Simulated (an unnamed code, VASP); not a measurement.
## EuNiGe3 in two plane-wave programs

Aim: how closely do two programs agree when they are given the same cell, functional and k mesh? The cell is taken from a series of runs on this material, whose earlier steps may have relaxed or scaled it; both programs get it as it stands.

Program: the unnamed code. Level of theory: plane waves, with VASP 6.6.1 beside it; single point at PBE, DFT+U. Results are calculated unless marked as measured.

### Step 1. Set-up

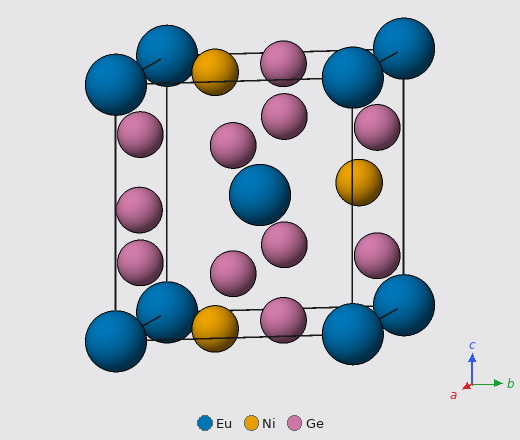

The starting structure, seen slightly off an axis (europium blue, nickel orange, germanium pink). Some periodic images of atoms are drawn too.

### Step 2. The unnamed code: single point, PBE, DFT+U

The unnamed code runs on its default PAW (the set named soft_2) files.

With cell and atoms fixed, the geometry can't cause a difference; cores, projectors, grids and the points listed under the comparison can.

input.yaml reads:

```yaml
crystal:
  lattice:
    - [2.16576158, -2.16576158, -4.90647987]
    - [2.16576158, -2.16576158, 4.90647987]
    - [-4.33152316, -4.33152316, 0.0]
  atoms:
    - { symbol: Eu, position: [0.49836701, 0.50163299, 0.5], spin: 7.0 }
    - { symbol: Eu, position: [0.99836701, 0.00163299, 0.0], spin: 7.0 }
    - { symbol: Ni, position: [0.15406232, 0.84593768, 0.5], spin: 1.0 }
    - { symbol: Ni, position: [0.65406232, 0.34593768, 0.0], spin: 1.0 }
    - { symbol: Ge, position: [0.50262709, 0.99737291, 0.25] }
    - { symbol: Ge, position: [0.00262709, 0.49737291, 0.75] }
    - { symbol: Ge, position: [0.00262709, 0.49737291, 0.25] }
    - { symbol: Ge, position: [0.50262709, 0.99737291, 0.75] }
    - { symbol: Ge, position: [0.91681549, 0.08318451, 0.5] }
    - { symbol: Ge, position: [0.41681549, 0.58318451, 0.0] }
magnetization:
  spin_polarized: true
kpoints:
  mp_grid: { grid: [6, 6, 4] }
hamiltonian:
  xc: pbe
  hubbard: { sites: [{ species: Eu, l: f, u_eff: 6.0 }] }
scf:
  occupations: { method: fermi_dirac, width: 0.05 }
  max_iter: 120
  convergence: { dr2_threshold: 1.0e-08 }
output:
  write_density: true
  write_potential: true
  elf: true
  volumetric_format: npy
```

Launch:

```bash
dft run input.yaml --threads 2 --pin off --max-ram 8192MiB --backend cpu --events-out ev --progress --plain --runs-dir out
```

Numbers of over 12 decimals in the logs are rounded to 6 here.

Output:

```text
Eu: projections on atomic orbitals take those of the free atom [Kr 4d10] 4f7 5s2 5p6 5d0 6s2, of charge +0.00 (hamiltonian.pseudopotentials.projection_atoms); the dataset's partial waves leave at most 1.0e-3 of an orbital's norm unspanned inside its sphere
Ni: projections on atomic orbitals take those of the free atom [Ne] 3s2 3p6 3d8 4s2, of charge +0.00 (hamiltonian.pseudopotentials.projection_atoms); the dataset's partial waves leave at most 1.6e-6 of an orbital's norm unspanned inside its sphere
Ge: projections on atomic orbitals take those of the free atom [Ar] 3d10 4s2 4p2, of charge +0.00 (hamiltonian.pseudopotentials.projection_atoms); the dataset's partial waves leave at most 1.2e-6 of an orbital's norm unspanned inside its sphere
Engine: dft, aarch64-unknown-linux-gnu
Pseudopotentials: kind: paw
Pseudopotential: Eu, paw, valence charge 17, recommended cutoff 420 eV (normal), Eu.paw
Pseudopotential: Ni, paw, valence charge 18, recommended cutoff 420 eV (normal), Ni.paw
Pseudopotential: Ge, paw, valence charge 14, recommended cutoff 420 eV (normal), Ge.paw
Functional definition: PBE
  parameter kappa = 0.804
  parameter beta = 0.066725
  exchange = pbe_x(kappa = kappa, mu = beta*pi^2/3)
  correlation = pbe_c(beta = beta)
Crystal: 10 atoms, lattice volume = 184.112 Å³
Basis set: ecut = 420 eV, 3591 PW (Γ)
Bands: 102, of which v1, the nominal top of the filled ones, is band 77 counted from 1 (76 counted from 0)
Symmetry: 8 space group operations
Space group: I4mm (ITA 107), of the structure as read, at distance tolerance 5.7e-5 Å
Magnetic group: BNS 107.227 (UNI 887), of the structure as read, at distance tolerance 5.7e-5 Å
k-points: 39 of 144 (time reversal used)
Non-local potential: Eu, projectors of the file, l = 0: 3, l = 1: 2, l = 2: 2, l = 3: 3
Non-local potential: Ni, projectors of the file, l = 0: 3, l = 1: 2, l = 2: 3, l = 3: 1
Non-local potential: Ge, projectors of the file, l = 0: 2, l = 1: 2, l = 2: 3, l = 3: 1
PAW form: soft (Blöchl's): semilocal exchange-correlation on the pseudo side does not see the compensation charge
PAW one-centre angular grid: Eu, 590 points (default); XC on 64 Gauss nodes
PAW one-centre angular grid: Ni, 590 points (default); XC on 64 Gauss nodes
PAW one-centre angular grid: Ge, 590 points (default); XC on 64 Gauss nodes
Initial density: superposition of atomic densities (chi_scale 0.1, normalization cell)
Starting moments: Σ|m| = 2 μB on 2 of 10 sites
Initial wavefunctions: pseudopotential atomic-orbital guess
Functional: x = pbe(κ = 0.804, μ = 0.219515), c = pbe(β = 0.066725)
SCF iter   1: F=—  HF=-54986.332360 eV  |F-HF|=—  |Δ(HF+E_count)|=         —  Δρ=9.37e-2 (↑3.78e-2 ↓9.37e-2)  dr2=2.31e1  dr2_m=3.52e0  M=13.857 μB ∫|m|=14.236 μB  β_m=0.30  ethr=3.10e-3  ⟨swp⟩=5.4  Hψ=26915  notcnv=0  defer=229
preconditioner: auto → Kerker (q_TF=auto, 2.648 Å⁻¹)  [metal: Δε(μ)=0.022 eV  Ē_g=18.613 eV  σ=0.050 eV  W_gap=0.11  n_scr=66 (ndim 8)  ℏωp=31.7 eV  f_vac=0.000  D(μ)=1.64/eV (n_scr^D=6)]
spin=Collinear: Kerker preconditioning applied to the charge; magnetization (m = ρ↑ − ρ↓) channel mixes plain (no charge-response kernel on spin).
SCF iter   2: F=—  HF=-54985.361972 eV  |F-HF|=—  |Δ(HF+E_count)|=   9.70e-1  Δρ=5.44e-2 (↑5.44e-2 ↓2.20e-2)  dr2=3.85e0  dr2_m=1.39e0  M=14.065 μB ∫|m|=14.518 μB  β_m=0.31  ethr=3.10e-3  ⟨swp⟩=2.7  Hψ=18254  notcnv=0
SCF iter   3: F=—  HF=-54985.869771 eV  |F-HF|=—  |Δ(HF+E_count)|=   5.08e-1  Δρ=4.17e-2 (↑2.01e-2 ↓4.17e-2)  dr2=4.78e0  dr2_m=1.02e0  M=13.985 μB ∫|m|=14.407 μB  β_m=0.26  ethr=2.50e-3  ⟨swp⟩=2.4  Hψ=16821  notcnv=0
SCF iter   4: F=—  HF=-54986.652253 eV  |F-HF|=—  |Δ(HF+E_count)|=   7.82e-1  Δρ=2.38e-2 (↑2.38e-2 ↓6.90e-3)  dr2=9.23e-1  dr2_m=1.93e-1  M=14.052 μB ∫|m|=14.456 μB  β_m=0.43  ethr=2.50e-3  ⟨swp⟩=3.1  Hψ=15799  notcnv=0
SCF iter   5: F=—  HF=-54986.750435 eV  |F-HF|=—  |Δ(HF+E_count)|=   9.82e-2  Δρ=5.93e-3 (↑5.93e-3 ↓3.34e-3)  dr2=1.26e-1  dr2_m=8.72e-3  M=14.009 μB ∫|m|=14.386 μB  β_m=0.55  ethr=5.99e-4  ⟨swp⟩=4.0  Hψ=19245  notcnv=0  defer=2
SCF iter   6: F=—  HF=-54986.773427 eV  |F-HF|=—  |Δ(HF+E_count)|=   2.30e-2  Δρ=2.14e-3 (↑2.14e-3 ↓1.11e-3)  dr2=1.30e-2  dr2_m=1.68e-3  M=13.988 μB ∫|m|=14.360 μB  β_m=0.78  ethr=8.15e-5  ⟨swp⟩=2.9  Hψ=11438  notcnv=0  defer=1
SCF iter   7: F=—  HF=-54986.798355 eV  |F-HF|=—  |Δ(HF+E_count)|=   2.49e-2  Δρ=2.05e-3 (↑2.05e-3 ↓1.05e-3)  dr2=1.39e-2  dr2_m=9.26e-4  M=13.965 μB ∫|m|=14.350 μB  β_m=0.89  ethr=8.46e-6  ⟨swp⟩=2.8  Hψ=15192  notcnv=0
SCF iter   8: F=—  HF=-54986.800533 eV  |F-HF|=—  |Δ(HF+E_count)|=   2.18e-3  Δρ=4.56e-4 (↑4.56e-4 ↓3.36e-4)  dr2=1.50e-3  dr2_m=2.22e-5  M=13.964 μB ∫|m|=14.354 μB  β_m=0.77  ethr=8.46e-6  ⟨swp⟩=2.8  Hψ=15370  notcnv=0
[...]
SCF iter   1: F=—  HF=-54986.801963 eV  |F-HF|=—  |Δ(HF+E_count)|=         —  Δρ=3.10e-4 (↑3.10e-4 ↓1.04e-4)  dr2=2.75e-4  dr2_m=3.47e-5  M=13.955 μB ∫|m|=14.342 μB  ethr=7.57e-8  ⟨swp⟩=2.7  Hψ=55070  notcnv=0
iteration 1: the SCF starts in the orbital order of the open f shells that the search before it chose, by its bands or by converging an SCF in each of two, with that order's moments; no other order was found more than 0.2 meV higher (one found slightly lower counts as degenerate)
preconditioner: auto → Kerker (q_TF=auto, 2.648 Å⁻¹)  [metal: Δε(μ)=0.007 eV  Ē_g=19.209 eV  σ=0.050 eV  W_gap=0.04  n_scr=66 (ndim 8)  ℏωp=31.7 eV  f_vac=0.000  D(μ)=2.34/eV (n_scr^D=8)]
spin=Collinear: Kerker preconditioning applied to the charge; magnetization (m = ρ↑ − ρ↓) channel mixes plain (no charge-response kernel on spin).
SCF iter   2: F=—  HF=-54986.803168 eV  |F-HF|=—  |Δ(HF+E_count)|=         —  Δρ=1.55e-3 (↑1.55e-3 ↓1.40e-3)  dr2=1.38e-2  dr2_m=8.48e-5  M=13.958 μB ∫|m|=14.348 μB  β_m=0.30  ethr=7.57e-8  ⟨swp⟩=3.2  Hψ=18204  notcnv=0
Mixer restart at iter 2: flushing history
SCF iter   3: F=—  HF=-54986.802750 eV  |F-HF|=—  |Δ(HF+E_count)|=   4.17e-4  Δρ=1.29e-3 (↑1.29e-3 ↓1.25e-3)  dr2=7.74e-3  dr2_m=3.29e-6  M=13.956 μB ∫|m|=14.344 μB  β_m=0.24  ethr=7.57e-8  ⟨swp⟩=3.1  Hψ=18097  notcnv=0
SCF iter   4: F=—  HF=-54986.802023 eV  |F-HF|=—  |Δ(HF+E_count)|=   7.28e-4  Δρ=1.80e-4 (↑1.80e-4 ↓1.07e-4)  dr2=3.65e-4  dr2_m=4.21e-6  M=13.957 μB ∫|m|=14.345 μB  β_m=0.33  ethr=7.57e-8  ⟨swp⟩=3.0  Hψ=14900  notcnv=0
SCF iter   5: F=—  HF=-54986.801961 eV  |F-HF|=—  |Δ(HF+E_count)|=   6.14e-5  Δρ=6.58e-5 (↑6.15e-5 ↓6.58e-5)  dr2=9.43e-5  dr2_m=1.78e-7  M=13.956 μB ∫|m|=14.345 μB  β_m=0.60  ethr=7.57e-8  ⟨swp⟩=2.1  Hψ=12792  notcnv=0
SCF iter   6: F=—  HF=-54986.801934 eV  |F-HF|=—  |Δ(HF+E_count)|=   2.66e-5  Δρ=8.72e-5 (↑8.72e-5 ↓7.59e-5)  dr2=3.65e-5  dr2_m=4.38e-7  M=13.956 μB ∫|m|=14.344 μB  β_m=0.80  ethr=6.12e-8  ⟨swp⟩=2.0  Hψ=11522  notcnv=0
SCF iter   7: F=—  HF=-54986.801935 eV  |F-HF|=—  |Δ(HF+E_count)|=   2.08e-7  Δρ=2.75e-5 (↑2.75e-5 ↓2.41e-5)  dr2=4.11e-6  dr2_m=6.95e-8  M=13.956 μB ∫|m|=14.344 μB  β_m=0.86  ethr=2.37e-8  ⟨swp⟩=2.0  Hψ=9619  notcnv=0
SCF iter   8: F=—  HF=-54986.801935 eV  |F-HF|=—  |Δ(HF+E_count)|=   4.67e-7  Δρ=3.02e-5 (↑3.02e-5 ↓2.98e-5)  dr2=5.18e-6  dr2_m=4.09e-9  M=13.956 μB ∫|m|=14.343 μB  β_m=0.76  ethr=2.67e-9  ⟨swp⟩=2.2  Hψ=11978  notcnv=0
SCF iter   9: F=—  HF=-54986.801935 eV  |F-HF|=—  |Δ(HF+E_count)|=   4.40e-7  Δρ=7.65e-6 (↑7.53e-6 ↓7.65e-6)  dr2=3.61e-7  dr2_m=7.13e-10  M=13.956 μB ∫|m|=14.343 μB  β_m=0.67  ethr=2.67e-9  ⟨swp⟩=2.2  Hψ=13406  notcnv=0
SCF iter  10: F=—  HF=-54986.801935 eV  |F-HF|=—  |Δ(HF+E_count)|=   3.69e-8  Δρ=2.12e-6 (↑2.12e-6 ↓1.75e-6)  dr2=1.98e-8  dr2_m=1.42e-10  M=13.956 μB ∫|m|=14.343 μB  β_m=0.83  ethr=2.34e-10  ⟨swp⟩=2.1  Hψ=11213  notcnv=0
SCF iter  11: F=-54986.801935 eV  HF=-54986.801935 eV  |F-HF|=4.56e-9  |Δ(HF+E_count)|=   1.91e-9  Δρ=9.22e-7 (↑9.20e-7 ↓9.22e-7)  dr2=5.96e-9  dr2_m=2.94e-11  M=13.956 μB ∫|m|=14.343 μB  ethr=6.49e-12  ⟨swp⟩=2.0  Hψ=24505  notcnv=0
SCF 1 converged in 11 iterations: F = -54986.801935 eV  dr2 = 5.96e-9
  greatest PAW one-centre occupation: 1.001 electrons in one spin orbital (limit 2), on the Ni atom at site 3 (counted from 0), in its partial waves of l = 1
SCF converged after 22 iterations (11 of them in the search for the orbital order of the open f shells)
Magnetization: 13.9556 μB (83.9778 up, 70.0222 down)
Absolute magnetization: 14.3444 μB (∫|ρ↑−ρ↓|, with the PAW one-centre terms)
Spin contamination: 0.1106 ħ² per cell (⟨S²⟩ above its minimum at these occupations)
Per-site moments (μB) at R_I (Å): [(6.883080, 1.305839), (6.883080, 1.305839), (-0.028235, 0.960339), (-0.028235, 0.960339), (-0.011941, 0.978419), (-0.011941, 0.978419), (-0.011941, 0.978419), (-0.011941, 0.978419), (-0.00935684, 0.960339), (-0.00935684, 0.960339)]
Free energy (F): -54986.801935 eV
Harris-Foulkes:  -54986.801935 eV  (|F-HF|=4.56e-9)
Internal energy: -54986.781821 eV  (E = F + TS)
E sigma→0 (E₀):  -54986.791878 eV
Entropy (-TS):   -0.020113 eV (-2.011 meV/atom)
Fermi energy:    13.210573 eV
--- Per-component energies (eV) ---
  E_band       = -1200.588554
  E_kinetic    = 1948.561086
  E_local      = -25175.168259  (includes V_loc(G=0)·N_el)
  E_nonlocal   = 4731.012992
  E_hartree    = 10864.788416
  E_xc         = -984.497402
  E_vxc        = -1021.610624  (∫ρ·V_xc dr)
  E_hubbard    = 0.442032  (on-site DFT+U / exact-exchange correction)
  E_vhub       = -40.863961  (the Hubbard potential's part of the band-sum identity)
  E_paw        = -28155.380208  (= ΣΔE_a)
  E_vpaw       = -3372.108426  (= ΣTr[D̂ρ^β])
  E_aug_tail   = 0.002903  (compensation charges beyond the density's cutoff)
  E_ewald      = -18216.543382
  E_smearing   = -0.020113  (= −TS)
  E_closure    = 0.000000  (closes the sum)
  Σ components = -54986.801935   (vs F -54986.801935, Δ=0.00e0)
--- Band table (eV; the first three rows and the last of 78) ---
  k-point 0 ↑: bands = [... 73 lower, 11.3623, 11.3786, 11.4375, 11.4661, 11.5160, 11.5705, 11.5863, 11.7091, ... 21 higher]
  k-point 1 ↑: bands = [... 73 lower, 11.3710, 11.3805, 11.4461, 11.4729, 11.5122, 11.5532, 11.5876, 11.7994, ... 21 higher]
  k-point 2 ↑: bands = [... 73 lower, 11.4015, 11.4864, 11.4864, 11.5601, 11.5601, 11.5832, 11.5832, 11.5924, ... 21 higher]
  k-point 38 ↓: bands = [... 73 lower, 14.9688, 15.4685, 15.4685, 15.7756, 15.7756, 17.5208, 17.5208, 17.8442, ... 21 higher]
Occupation matrices written to <dir>
```

The job ended after 5.4 min (2 threads of Arm Neoverse V1, shared host; peak memory 1.5 GiB).

(Part 1 of 2 ends here.)

[Lines on the potential files, build, host, timing and source positions are cut from VASP's logs without a mark.]

[Logs are printed without paths, hosts, clocks, repeated set-up lines and the standing remarks that a program may print on its own settings, such as how far it seeks lower states.]

[Hosts, paths, dates, database ids (printed as entryN), source tags and the programs' standing remarks are cut or masked in the printed files.]
